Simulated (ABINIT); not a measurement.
# Band structure of PtSeS

PtSeS, trigonal, space group P3m1 (No. 156); a = 3.682 Å and c = 5.426 Å. These bands were calculated in ABINIT with the LDA functional (a plane-wave cutoff of 1306 eV). Dots are the computed points. Zero is the top of the valence band.

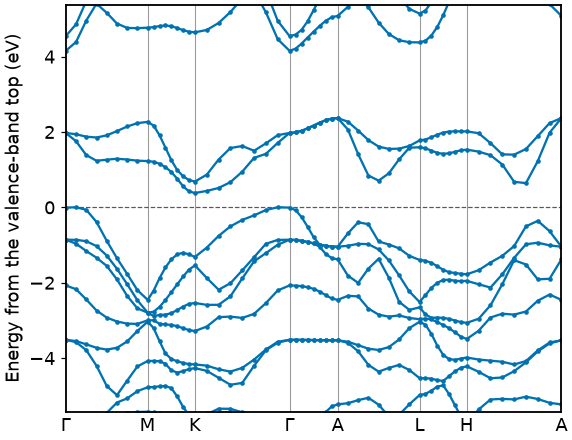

On the lines shown, the highest filled state is between Γ and K (about 12 % of the way from Γ), the lowest empty one at K. That makes an indirect gap of 0.38 eV. Vertical transitions start at 1.15 eV, between A and H (about 38 % of the way from A). The run leaves out spin–orbit coupling, which for Pt splits and shifts bands noticeably. The structure is taken as given: this run doesn't tell whether it is the form that the compound takes at room conditions.

| point | highest filled (eV) | lowest empty (eV) | difference (eV) |
| --- | --- | --- | --- |
| Γ | −0.01 | 1.97 | 1.98 |
| M | −2.46 | 1.23 | 3.68 |
| K | −1.32 | 0.38 | 1.70 |
| A | −1.05 | 2.37 | 3.42 |
| L | −1.40 | 1.59 | 2.99 |
| H | −1.78 | 1.53 | 3.31 |

Measured cost of this study's runs, whether or not they are used above (ABINIT, LDA, PtSeS, 3 atoms, cutoff 48 Ha), all on 4 MPI ranks of Arm Neoverse V1, shared host:

| run | k-mesh | wall time |
| --- | --- | --- |
| SCF | 6×6×4 | 80 s |
| bands | – | 1.7 min |

Each time is that of one step. Some steps read the files of earlier runs, which need not all be listed here.
